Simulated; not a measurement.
# Single-point calculation, with input and output: Si₃N₄

- system: Si₃N₄ (P6₃/m, 14 atoms in the cell)
- method: DFT, PBE, plane waves, PAW, no spin polarisation

The structure derives from an entry of the Crystallography Open Database. Figures and captions count atoms from 1; the log counts them from 0 in places.

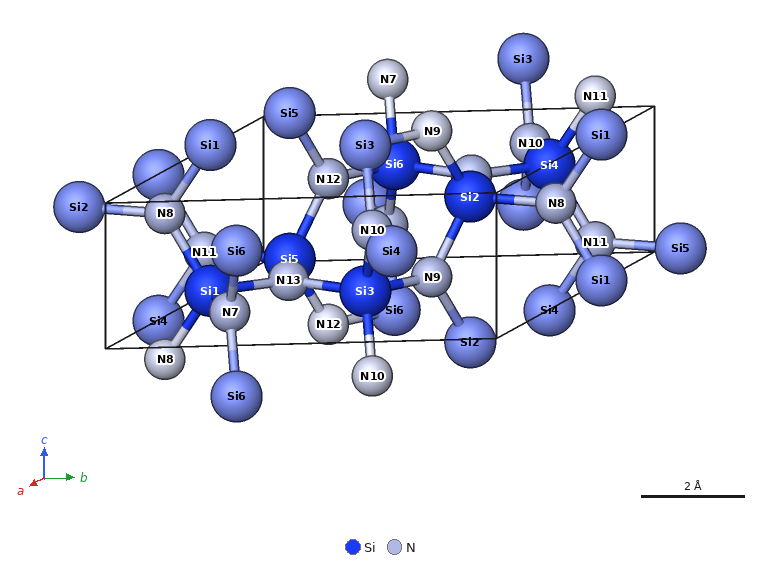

*The structure as given in the input (ball-and-stick view of the cell of the calculation, seen slightly off an axis; neighbours outside the cell are drawn fainter; atoms are numbered from 1 in the order of the input). An atom can appear more than once, as a periodic image.*

**The input**
```yaml
crystal:
  lattice:
    - [7.6635952578, 0.0, 0.0]
    - [-3.8317976289, 6.6368681776, 0.0]
    - [0.0, 0.0, 2.9264558219]
  atoms:
    - { symbol: Si, position: [0.7689111968, 0.1750122962, 0.2489142857] }
    - { symbol: Si, position: [0.5938989006, 0.7689111968, 0.7489142857] }
    - { symbol: Si, position: [0.8249877038, 0.5938989006, 0.2489142857] }
    - { symbol: Si, position: [0.2310888032, 0.8249877038, 0.7489142857] }
    - { symbol: Si, position: [0.4061010994, 0.2310888032, 0.2489142857] }
    - { symbol: Si, position: [0.1750122962, 0.4061010994, 0.7489142857] }
    - { symbol: "N", position: [0.0308350293, 0.3300031426, 0.2489142857] }
    - { symbol: "N", position: [0.7008318867, 0.0308350293, 0.7489142857] }
    - { symbol: "N", position: [0.6699968574, 0.7008318867, 0.2489142857] }
    - { symbol: "N", position: [0.9691649707, 0.6699968574, 0.7489142857] }
    - { symbol: "N", position: [0.2991681133, 0.9691649707, 0.2489142857] }
    - { symbol: "N", position: [0.3300031426, 0.2991681133, 0.7489142857] }
    - { symbol: "N", position: [0.6666666667, 0.3333333333, 0.2489142857] }
    - { symbol: "N", position: [0.3333333333, 0.6666666667, 0.7489142857] }
basis:
  ecutwfc: 420
kpoints:
  mp_grid: { grid: [6, 6, 8] }
hamiltonian:
  xc: pbe
scf:
  occupations: { method: fixed }
  n_extra_bands: 16
output:
  forces: true
  eigenvalues: true
  stress: true
```

Machine: 4 threads of Arm Neoverse V1, 24 GiB of memory available, shared host.

Run as:
```bash
dft run input.yaml --threads 4 --pin off --max-ram 12288MiB --backend cpu --events-out ev --progress --plain --runs-dir out
```

**Output**
```
scf.n_extra_bands = 16 over 32 filled bands (N_el = 64.0): the run solves 48 bands
Engine: dft, aarch64-unknown-linux-gnu
Pseudopotentials: kind: paw
Pseudopotential: Si, paw, valence charge 4, recommended cutoff 420 eV (normal), Si.paw
Pseudopotential: N, paw, valence charge 5, recommended cutoff 420 eV (normal), N.paw
Functional definition: PBE
  parameter kappa = 0.804
  parameter beta = 0.06672455060314922
  exchange = pbe_x(kappa = kappa, mu = beta*pi^2/3)
  correlation = pbe_c(beta = beta)
Crystal: 14 atoms, lattice volume = 148.846 Å³
Basis set: ecut = 420 eV, 2907 PW (Γ), exchange–correlation on 108×108×40 points (8 copies of the dense FFT grid, shifted against one another)
Bands: 48, of which v1, the nominal top of the filled ones, is band 32 counted from 1 (31 counted from 0)
Symmetry: 12 space group operations
Space group: P63/m (ITA 176), of the structure as read, at distance tolerance 5.3e-5 Å
k-points: 40 of 288
Non-local potential: Si, projectors of the file, l = 0: 2, l = 1: 2, l = 2: 2
Non-local potential: N, projectors of the file, l = 0: 2, l = 1: 2, l = 2: 1
PAW form: soft (Blöchl's): semilocal exchange-correlation on the pseudo side does not see the compensation charge
PAW one-centre angular grid: Si, 110 points (default); XC on 64 Gauss nodes
PAW one-centre angular grid: N, 110 points (default); XC on 64 Gauss nodes
Initial density: superposition of atomic densities (neutral atoms: chi_scale 0, normalization atom), corrected by the library's trained network
Initial wavefunctions: pseudopotential atomic-orbital guess
Functional: x = pbe(κ = 0.804, μ = 0.2195149727645171), c = pbe(β = 0.06672455060314922)
SCF iter   1: F=—  HF=-6901.806673 eV  |F-HF|=—  |Δ(HF+E_count)|=         —  Δρ=1.51e-3  dr2=1.06e-3  ethr=1.77e-3  ⟨swp⟩=5.0  Hψ=7838  notcnv=0  defer=533
preconditioner: auto → Resta (q_TF=auto, 2.370 Å⁻¹)  ε∞=3.8  [insulator: Δε(μ)=4.272 eV  Ē_g=14.490 eV  n_scr=32 (ndim 8)  ℏωp=24.3 eV  f_vac=0.036  ε∞_Penn≈3.8]
SCF iter   2: F=—  HF=-6901.808776 eV  |F-HF|=—  |Δ(HF+E_count)|=   2.10e-3  Δρ=8.33e-4  dr2=3.59e-4  ethr=1.65e-6  ⟨swp⟩=2.9  Hψ=3898  notcnv=0  defer=555
SCF iter   3: F=—  HF=-6901.809623 eV  |F-HF|=—  |Δ(HF+E_count)|=   8.47e-4  Δρ=1.45e-4  dr2=2.15e-5  ethr=5.61e-7  ⟨swp⟩=2.0  Hψ=2882  notcnv=0  defer=555
SCF iter   4: F=—  HF=-6901.809529 eV  |F-HF|=—  |Δ(HF+E_count)|=   9.41e-5  Δρ=4.80e-5  dr2=3.25e-6  ethr=3.35e-8  ⟨swp⟩=2.0  Hψ=2499  notcnv=0  defer=493
SCF iter   5: F=—  HF=-6901.809531 eV  |F-HF|=—  |Δ(HF+E_count)|=   2.21e-6  Δρ=2.21e-5  dr2=8.49e-7  ethr=5.08e-9  ⟨swp⟩=2.0  Hψ=2513  notcnv=0  defer=493
SCF iter   6: F=-6901.809532 eV  HF=-6901.809532 eV  |F-HF|=9.15e-8  |Δ(HF+E_count)|=   6.29e-7  Δρ=5.91e-6  dr2=7.51e-8  ethr=1.56e-10  ⟨swp⟩=14.6  Hψ=13326  notcnv=0
SCF 1 converged in 6 iterations: F = -6901.809532 eV  dr2 = 7.51e-8
  greatest PAW one-centre occupation: 0.790 electrons in one spin orbital (limit 2), on the N atom at site 13 (counted from 0), in its partial waves of l = 0
```

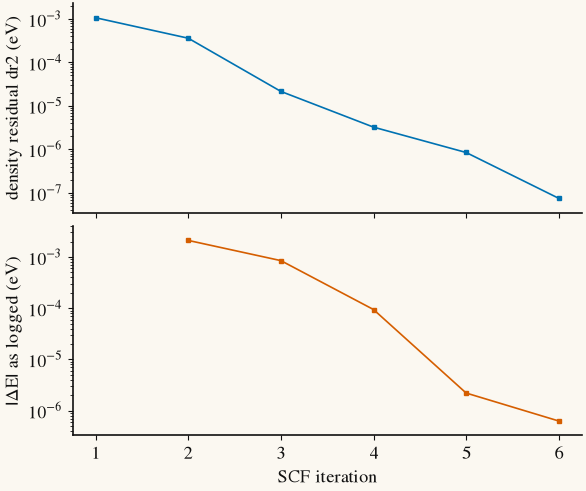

*Convergence of the self-consistent field: density residual dr2 and size of the energy change against the SCF iteration.*

The residual falls at every step.

```
SCF converged after 6 iterations
Free energy (F): -6901.809532 eV
Harris-Foulkes:  -6901.809532 eV  (|F-HF|=9.15e-8)
Internal energy: -6901.809532 eV  (E = F + TS)
E sigma→0 (E₀):  -6901.809532 eV
Fermi energy:    8.010112 eV
--- Per-component energies (eV) ---
  E_band       = 50.672823
  E_kinetic    = 1346.415972
  E_local      = -2166.778095  (includes V_loc(G=0)·N_el)
  E_nonlocal   = 508.094502
  E_hartree    = 723.210267
  E_xc         = -825.421816
  E_vxc        = -910.062967  (∫ρ·V_xc dr)
  E_paw        = -4099.824141  (= ΣΔE_a)
  E_vpaw       = -173.413656  (= ΣTr[D̂ρ^β])
  E_aug_tail   = 0.000832  (compensation charges beyond the density's cutoff)
  E_ewald      = -2387.507052
  E_smearing   = -0.000000  (= −TS)
  E_closure    = 0.000000  (closes the sum)
  Σ components = -6901.809532   (vs F -6901.809532, Δ=0.00e0)
--- Forces (eV/Å), atoms counted from 1 ---
  atom   1  Si     0.00014073    -0.00014900     0.00000000
  atom   2  Si     0.00019940     0.00004737     0.00000000
  atom   3  Si     0.00005867     0.00019638     0.00000000
  atom   4  Si    -0.00014073     0.00014900     0.00000000
  atom   5  Si    -0.00019940    -0.00004737     0.00000000
  atom   6  Si    -0.00005867    -0.00019638     0.00000000
  atom   7  N      0.00004283    -0.00006877     0.00000000
  atom   8  N      0.00008097     0.00000271     0.00000000
  atom   9  N      0.00003814     0.00007147     0.00000000
  atom  10  N     -0.00004283     0.00006877     0.00000000
  atom  11  N     -0.00008097    -0.00000271     0.00000000
  atom  12  N     -0.00003814    -0.00007147     0.00000000
  atom  13  N      0.00000000     0.00000000     0.00000000
  atom  14  N     -0.00000000    -0.00000000     0.00000000
  max |Σ_I F_I| component: 4.92e-18 eV/Å
--- Stress (GPa, compression-positive) ---
        0.003544       0.000001       0.000000
       -0.000001       0.003544       0.000000
        0.000000       0.000000       0.002319
  P = ⅓ Tr σ = 0.0031 GPa (0.031 kbar)
--- Band table (eV; the first three rows and the last of 40) ---
  k-point 0: bands = ["-10.0384", "-8.6191", "-8.6191", "-7.9906", "-7.8495", "-7.8495", "-6.6383", "-6.3389", "-0.0107", "-0.0107", "0.0704", "0.7451", "0.7451", "2.2803", "2.2803", "3.1605", "3.5019", "4.0196", "4.0196", "4.1713", "4.1713", "4.7379", "4.7379", "4.7809", "5.2614", "6.5034", "6.5034", "6.7634", "6.7634", "7.5751", "7.6292", "7.8310", "12.2832", "12.5973", "12.8069", "12.8069", "13.0984", "13.0984", "13.8641", "15.3268", "15.8483", "15.8483", "16.6098", "17.4084", "17.4084", "17.6522", "17.6522", "17.6930"]
  k-point 1: bands = ["-9.8544", "-8.4536", "-8.4536", "-7.8632", "-7.7078", "-7.7078", "-6.5674", "-6.3138", "0.0071", "0.0071", "0.1909", "0.7701", "0.7701", "2.3429", "2.3429", "2.7417", "3.1600", "3.4990", "3.4990", "3.5698", "3.5698", "4.5476", "4.6540", "4.6540", "4.6931", "6.4659", "6.4659", "6.7939", "6.7939", "6.9639", "7.1424", "8.0101", "13.2402", "13.4023", "13.6577", "13.6577", "13.6639", "13.6639", "14.1741", "15.4007", "15.6653", "15.6653", "16.9519", "16.9746", "16.9746", "17.1254", "17.1254", "17.2905"]
  k-point 2: bands = ["-9.3245", "-7.9918", "-7.9918", "-7.5308", "-7.3356", "-7.3356", "-6.4038", "-6.3179", "-0.2229", "-0.2229", "0.5062", "0.5080", "0.5080", "1.4094", "2.3056", "2.3056", "2.5846", "2.6280", "2.6280", "3.0494", "3.0494", "3.5018", "4.4893", "4.5924", "4.5924", "5.8742", "6.3734", "6.3734", "6.4718", "6.7309", "6.7309", "7.9617", "13.6157", "13.6157", "14.4728", "14.6621", "14.6621", "14.8980", "15.1040", "15.6169", "15.6169", "15.8215", "15.8220", "15.8220", "16.3152", "16.8304", "16.8304", "16.9602"]
  k-point 39: bands = ["-7.5706", "-7.5706", "-6.9937", "-6.9937", "-6.9735", "-6.9735", "-6.3358", "-6.3358", "-1.0373", "-1.0373", "-0.4268", "-0.4268", "-0.1779", "-0.1779", "1.6093", "1.6093", "1.9128", "1.9128", "3.2401", "3.2401", "3.4995", "3.4995", "3.7077", "3.7077", "5.3193", "5.3193", "6.1723", "6.1723", "6.6557", "6.6557", "6.9422", "6.9422", "12.9392", "12.9392", "13.8104", "13.8104", "14.0505", "14.0505", "14.3739", "14.3739", "14.5410", "14.5410", "15.5825", "15.5825", "16.9278", "16.9278", "17.8307", "17.8307"]
```

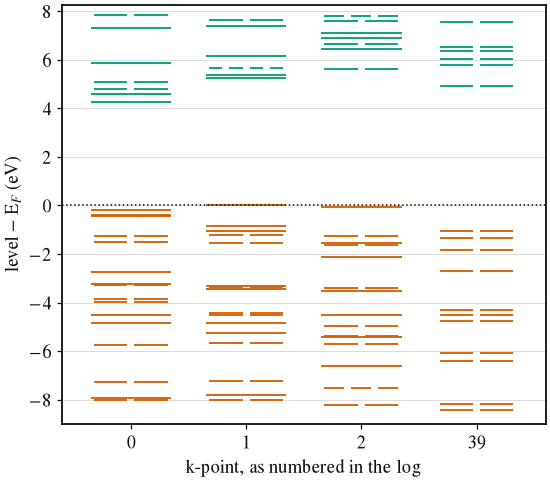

*Kohn–Sham levels near the Fermi level (dotted) at the few k-points that the log prints; levels within 0.02 eV of each other stand side by side.*

Among these points the highest filled and lowest empty levels are 4.27 eV apart, which is the gap on the mesh.

**Summary**

| quantity | value |
| --- | --- |
| outcome | converged |
| space group (tolerance 0.01 Å) | P6₃/m (176) |
| electrons treated | 64 |
| free energy | −6901.8095 eV |
| Fermi energy | 8.010 eV |
| gap on the k-point mesh | 4.27 eV |
| pressure | 0.00 GPa |
| largest force (length of the vector) | under 0.001 eV/Å |
| wall time | 5.2 s (CPU time 20 s) |
| peak memory | 0.59 GiB |

Settings chosen away from the usual ones: scf.n_extra_bands set to 16.
